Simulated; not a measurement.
**Single-point calculation of CH3Si**

System: CH3Si (20 atoms in the cell).
Method: DFT, PBE, plane waves, PAW, no spin polarisation.

The structure derives from an entry of the Crystallography Open Database. Figures and captions count atoms from 1; the log counts them from 0 in places.

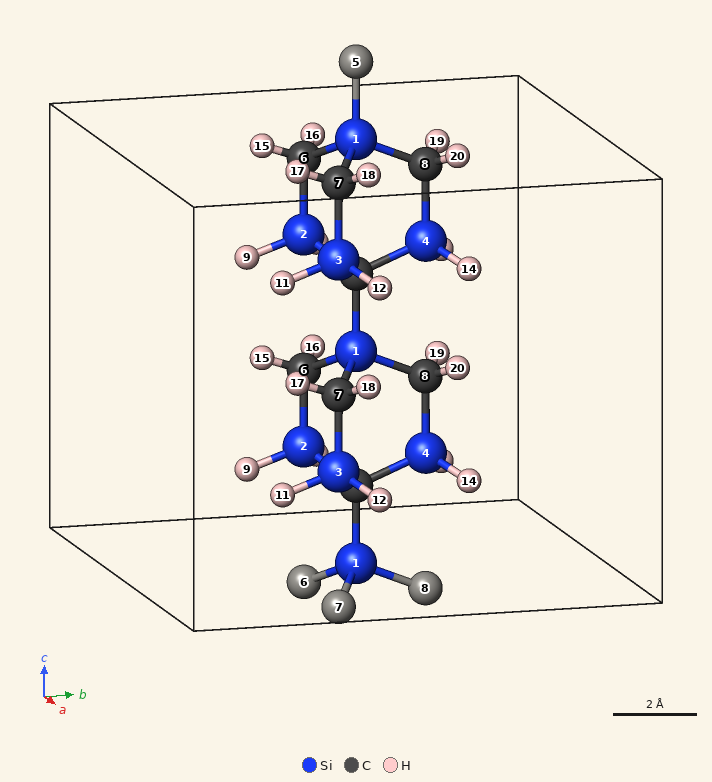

*The structure (ball-and-stick view of the 2 repeat of the cell, with the vacuum cut short, seen slightly off an axis; neighbours outside the cell are drawn fainter; atoms are numbered from 1 in the order of the input). An atom can appear more than once, as a periodic image.*

The input
```yaml
crystal:
  lattice:
    - [14.5, 0.0, 0.0]
    - [0.0, 14.1, 0.0]
    - [0.0, 0.0, 5.2396194633]
  atoms:
    - { symbol: Si, position: [0.5, 0.4932618213, 0.0104173172] }
    - { symbol: Si, position: [0.3949731, 0.4309076968, 0.5113586426] }
    - { symbol: Si, position: [0.6050269, 0.4309076968, 0.5113586426] }
    - { symbol: Si, position: [0.5, 0.6179760956, 0.5113599144] }
    - { symbol: C, position: [0.5, 0.4932633196, 0.3762515928] }
    - { symbol: C, position: [0.3956644824, 0.431315639, 0.8731001026] }
    - { symbol: C, position: [0.6043355176, 0.431315639, 0.8731001026] }
    - { symbol: C, position: [0.5, 0.6171563168, 0.873101175] }
    - { symbol: H, position: [0.3927223161, 0.3303982292, 0.4182744364] }
    - { symbol: H, position: [0.3092075156, 0.47916433, 0.4182807289] }
    - { symbol: H, position: [0.6072776839, 0.3303982292, 0.4182744364] }
    - { symbol: H, position: [0.6907924844, 0.47916433, 0.4182807289] }
    - { symbol: H, position: [0.4164814457, 0.6702355096, 0.418281157] }
    - { symbol: H, position: [0.5835185543, 0.6702355096, 0.418281157] }
    - { symbol: H, position: [0.3929592995, 0.3574553995, 0.9404768486] }
    - { symbol: H, position: [0.3321125461, 0.4658359652, 0.9404866605] }
    - { symbol: H, position: [0.6070407005, 0.3574553995, 0.9404768486] }
    - { symbol: H, position: [0.6678874539, 0.4658359652, 0.9404866605] }
    - { symbol: H, position: [0.4391527138, 0.6564949513, 0.9404857732] }
    - { symbol: H, position: [0.5608472862, 0.6564949513, 0.9404857732] }
  symmetry: { detect: false }
basis:
  ecutwfc: 420
kpoints:
  mp_grid: { grid: [1, 1, 7] }
hamiltonian:
  xc: pbe
scf:
  occupations: { method: gaussian, width: 0.05 }
output:
  forces: true
  eigenvalues: true
  stress: true
```

Machine: 4 threads of Arm Neoverse V2, 24 GiB of memory available, shared host.

Run as:
```bash
dft run input.yaml --threads 4 --pin off --max-ram 11264MiB --backend cpu --events-out ev --progress --plain --runs-dir out
```

What the program printed
```
Engine: dft, aarch64-unknown-linux-gnu
Pseudopotentials: kind: paw
Pseudopotential: Si, paw, valence charge 4, recommended cutoff 420 eV (normal), Si.paw
Pseudopotential: C, paw, valence charge 4, recommended cutoff 420 eV (normal), C.paw
Pseudopotential: H, paw, valence charge 1, recommended cutoff 420 eV (normal), H.paw
Functional definition: PBE
  parameter kappa = 0.804
  parameter beta = 0.06672455060314922
  exchange = pbe_x(kappa = kappa, mu = beta*pi^2/3)
  correlation = pbe_c(beta = beta)
Crystal: 20 atoms, lattice volume = 1071.240 Å³
Basis set: ecut = 420 eV, 20947 PW (Γ), exchange–correlation on 200×192×72 points (8 copies of the dense FFT grid, shifted against one another)
Bands: 42, of which v1, the nominal top of the filled ones, is band 22 counted from 1 (21 counted from 0)
Symmetry: 1 space group operations
k-points: 4 of 7 (time reversal used)
Non-local potential: Si, projectors of the file, l = 0: 2, l = 1: 2, l = 2: 2
Non-local potential: C, projectors of the file, l = 0: 2, l = 1: 2, l = 2: 1
Non-local potential: H, projectors of the file, l = 0: 2, l = 1: 1
PAW form: soft (Blöchl's): semilocal exchange-correlation on the pseudo side does not see the compensation charge
PAW one-centre angular grid: Si, 110 points (default); XC on 64 Gauss nodes
PAW one-centre angular grid: C, 110 points (default); XC on 64 Gauss nodes
PAW one-centre angular grid: H, 110 points (default); XC on 64 Gauss nodes
Initial density: superposition of atomic densities (neutral atoms: chi_scale 0, normalization atom), corrected by the library's trained network
Initial wavefunctions: pseudopotential atomic-orbital guess
Functional: x = pbe(κ = 0.804, μ = 0.2195149727645171), c = pbe(β = 0.06672455060314922)
SCF iter   1: F=—  HF=-3739.669232 eV  |F-HF|=—  |Δ(HF+E_count)|=         —  Δρ=1.84e-3  dr2=7.33e-2  ethr=1.77e-3  ⟨swp⟩=9.2  Hψ=1131  notcnv=0  defer=7
preconditioner: auto → Resta (q_TF=auto, 1.603 Å⁻¹)  ε∞=1.4  [insulator: Δε(μ)=5.206 eV  Ē_g=11.280 eV  σ=0.050 eV  W_gap=1.00  n_scr=86 (ndim 8)  ℏωp=7.5 eV  f_vac=0.752  D(μ)=0.00/eV (n_scr^D=0)  ε∞_Penn≈1.4  vacuum switching on, ρ_ref=9.2e-3 e/Å³]
SCF iter   2: F=—  HF=-3739.663662 eV  |F-HF|=—  |Δ(HF+E_count)|=   5.57e-3  Δρ=9.98e-4  dr2=1.30e-2  ethr=1.67e-4  ⟨swp⟩=3.0  Hψ=303  notcnv=0  defer=59
SCF iter   3: F=—  HF=-3739.664322 eV  |F-HF|=—  |Δ(HF+E_count)|=   6.60e-4  Δρ=3.58e-4  dr2=1.61e-3  ethr=2.95e-5  ⟨swp⟩=2.0  Hψ=205  notcnv=0  defer=15
automatic band count: iteration 3 solves 31 bands in place of 42: the levels show a gap, and the empty bands left out lie too high to hold charge; the band table lists the bands solved (type scf.n_extra_bands for more)
SCF iter   4: F=—  HF=-3739.666289 eV  |F-HF|=—  |Δ(HF+E_count)|=   1.97e-3  Δρ=1.17e-4  dr2=1.74e-4  ethr=3.65e-6  ⟨swp⟩=3.0  Hψ=214  notcnv=0  defer=15
SCF iter   5: F=—  HF=-3739.666584 eV  |F-HF|=—  |Δ(HF+E_count)|=   2.95e-4  Δρ=2.64e-5  dr2=6.06e-6  ethr=3.96e-7  ⟨swp⟩=2.0  Hψ=189  notcnv=0  defer=15
SCF iter   6: F=—  HF=-3739.666214 eV  |F-HF|=—  |Δ(HF+E_count)|=   3.70e-4  Δρ=5.64e-6  dr2=3.23e-7  ethr=1.38e-8  ⟨swp⟩=2.0  Hψ=212  notcnv=0  defer=15
SCF iter   7: F=-3739.666214 eV  HF=-3739.666214 eV  |F-HF|=6.50e-8  |Δ(HF+E_count)|=   3.79e-7  Δρ=1.93e-6  dr2=3.75e-8  ethr=2.27e-10  ⟨swp⟩=14.5  Hψ=777  notcnv=0
SCF 1 converged in 7 iterations: F = -3739.666214 eV  dr2 = 3.75e-8
  greatest PAW one-centre occupation: 0.648 electrons in one spin orbital (limit 2), on the C atom at site 6 (counted from 0), in its partial waves of l = 0
SCF converged after 7 iterations
Free energy (F): -3739.666214 eV
Harris-Foulkes:  -3739.666214 eV  (|F-HF|=6.50e-8)
Internal energy: -3739.666214 eV  (E = F + TS)
E sigma→0 (E₀):  -3739.666214 eV
Fermi energy:    -2.426187 eV
--- Per-component energies (eV) ---
  E_band       = -410.214294
  E_kinetic    = 696.204879
  E_local      = -7676.329715  (includes V_loc(G=0)·N_el)
  E_nonlocal   = 228.806284
  E_hartree    = 3477.207194
  E_xc         = -523.788202
  E_vxc        = -567.750580  (∫ρ·V_xc dr)
  E_paw        = -2455.414655  (= ΣΔE_a)
  E_vpaw       = -45.536338  (= ΣTr[D̂ρ^β])
  E_aug_tail   = -0.015384  (compensation charges beyond the density's cutoff)
  E_ewald      = 2513.663386
  E_smearing   = -0.000000  (= −TS)
  E_closure    = 0.000000  (closes the sum)
  Σ components = -3739.666214   (vs F -3739.666214, Δ=0.00e0)
--- Forces (eV/Å), atoms counted from 1 ---
  atom   1  Si     0.00000491     0.00001428    -0.01781386
  atom   2  Si     0.00610455     0.00352223    -0.00053844
  atom   3  Si    -0.00610920     0.00352434    -0.00052637
  atom   4  Si    -0.00000040    -0.00700159    -0.00057329
  atom   5  C      0.00000410     0.00005389    -0.01577405
  atom   6  C     -0.00827699    -0.00477121     0.01121370
  atom   7  C      0.00828690    -0.00477462     0.01121497
  atom   8  C      0.00000536     0.00944173     0.01131810
  atom   9  H     -0.00107045     0.00521966     0.00152349
  atom  10  H      0.00402054    -0.00355080     0.00153650
  atom  11  H      0.00107030     0.00521841     0.00152645
  atom  12  H     -0.00401966    -0.00354951     0.00153961
  atom  13  H      0.00511615    -0.00172441     0.00152673
  atom  14  H     -0.00511545    -0.00172452     0.00152700
  atom  15  H     -0.00119421     0.00364980    -0.00123969
  atom  16  H      0.00254811    -0.00284396    -0.00132014
  atom  17  H      0.00119248     0.00368465    -0.00125093
  atom  18  H     -0.00257642    -0.00286098    -0.00133172
  atom  19  H      0.00384714    -0.00075979    -0.00133186
  atom  20  H     -0.00384736    -0.00075799    -0.00133251
  max |Σ_I F_I| component: 1.06e-4 eV/Å
--- Stress (GPa, compression-positive) ---
       -0.005635       0.000000      -0.000000
        0.000000      -0.005785      -0.000012
       -0.000000      -0.000012       0.024296
  P = ⅓ Tr σ = 0.0043 GPa (0.043 kbar)
--- Band table (eV) ---
  k-point 0: bands = ["-17.2666", "-15.6211", "-15.6210", "-14.7736", "-11.1199", "-10.8840", "-10.8839", "-9.6234", "-9.3728", "-9.3727", "-8.5660", "-8.5098", "-7.3370", "-7.3369", "-7.2043", "-7.2042", "-6.6458", "-6.6457", "-6.0994", "-5.2049", "-5.0866", "-5.0865", "0.2339", "0.5415", "0.5493", "0.5815", "1.0413", "1.0736", "1.2474", "1.4159", "1.7547"]
  k-point 1: bands = ["-17.1919", "-15.5973", "-15.5972", "-14.9627", "-11.0692", "-11.0415", "-11.0414", "-9.4519", "-9.3373", "-9.3372", "-8.5791", "-8.4788", "-7.2507", "-7.2507", "-7.1027", "-7.1026", "-6.6142", "-6.6141", "-6.1640", "-5.1898", "-5.1838", "-5.1838", "0.2915", "0.5754", "0.6528", "0.6863", "1.1333", "1.1623", "1.3549", "1.5251", "1.8147"]
  k-point 2: bands = ["-16.9792", "-15.5412", "-15.5411", "-15.4041", "-11.3545", "-11.3544", "-10.8982", "-9.5373", "-9.2389", "-9.2388", "-8.4035", "-8.0648", "-7.3351", "-7.3351", "-6.8812", "-6.8812", "-6.3130", "-6.2761", "-6.2761", "-5.4046", "-5.4046", "-5.3734", "0.3276", "0.7633", "0.8393", "0.8550", "1.3477", "1.3527", "1.6057", "1.6669", "1.7465"]
  k-point 3: bands = ["-16.6972", "-15.8475", "-15.4935", "-15.4934", "-11.5778", "-11.5777", "-10.6523", "-9.8850", "-9.1405", "-9.1404", "-8.3361", "-7.4798", "-7.4797", "-7.0731", "-6.7326", "-6.7326", "-6.4376", "-6.0266", "-5.9556", "-5.9556", "-5.5246", "-5.5245", "0.5121", "0.6996", "0.7005", "0.9828", "1.5219", "1.6238", "1.6487", "2.0216", "2.0980"]
```

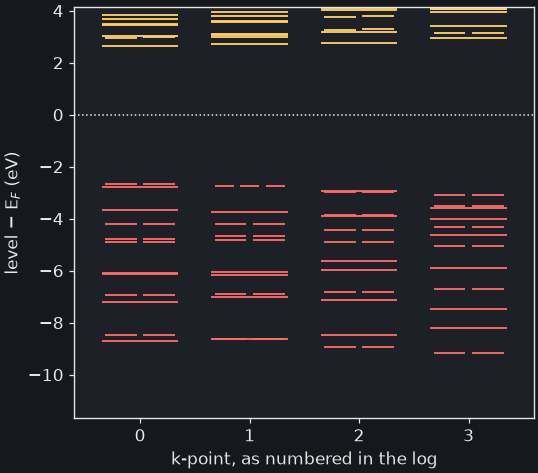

*Kohn–Sham levels near the Fermi level (dotted) at the few k-points that the log prints; levels within 0.02 eV of each other stand side by side.*

Among these points the highest filled and lowest empty levels are 5.32 eV apart, which is the gap on the mesh.

Summary

```csv
quantity,value
outcome,converged
electrons treated,44
free energy,−3739.6662 eV
Fermi energy,−2.426 eV
gap on the k-point mesh,5.32 eV
largest force (length of the vector),0.018 eV/Å
wall time,4.8 s (CPU time 16 s)
peak memory,1.2 GiB
```

Notes

Settings chosen away from the usual ones: crystal.symmetry set to {"detect": false}.
